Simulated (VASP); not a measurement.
# Where the states of WSi₂ lie

WSi₂, tetragonal, space group I4/mmm (No. 139), with a = 3.213 Å and c = 7.804 Å. Calculated in VASP with the r²SCAN functional (a plane-wave cutoff of 450 eV and 20 × 20 × 20 k-points). The cell was relaxed with r²SCAN. Zero is the Fermi level.

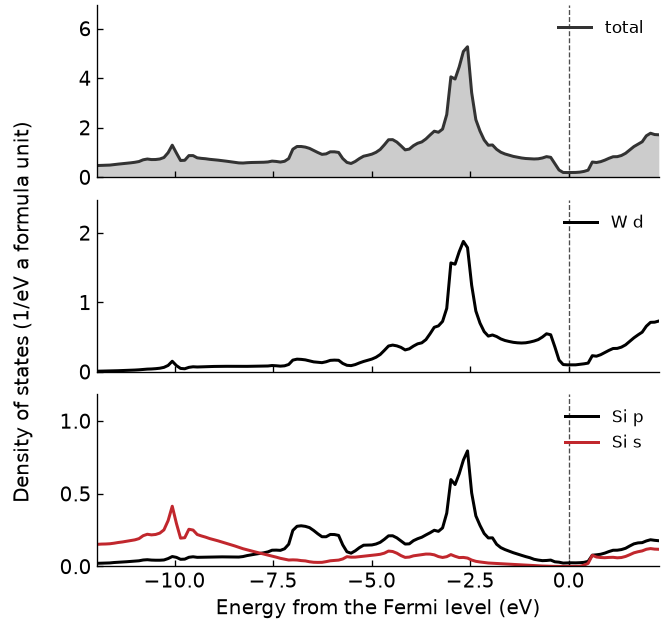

The density of states at the Fermi level is 0.19 per eV and formula unit; within 0.3 eV of it the states are mostly W d (about 55 %). That is little: over the 2 eV below, the mean is 0.76, so the Fermi level sits in a dip. The curves by orbital and the shares of the total count only what lies inside spheres round the atoms; the rest lies between them. Spin–orbit coupling is left out; with W in the crystal it would split and shift some of these bands.

Measured cost: 12 min on 2 MPI ranks of Intel Xeon Platinum 8488C (Sapphire Rapids), shared host (VASP, SCF and DOS, r2SCAN, Si2W, 3 atoms, k-mesh 20×20×20, cutoff 450 eV).
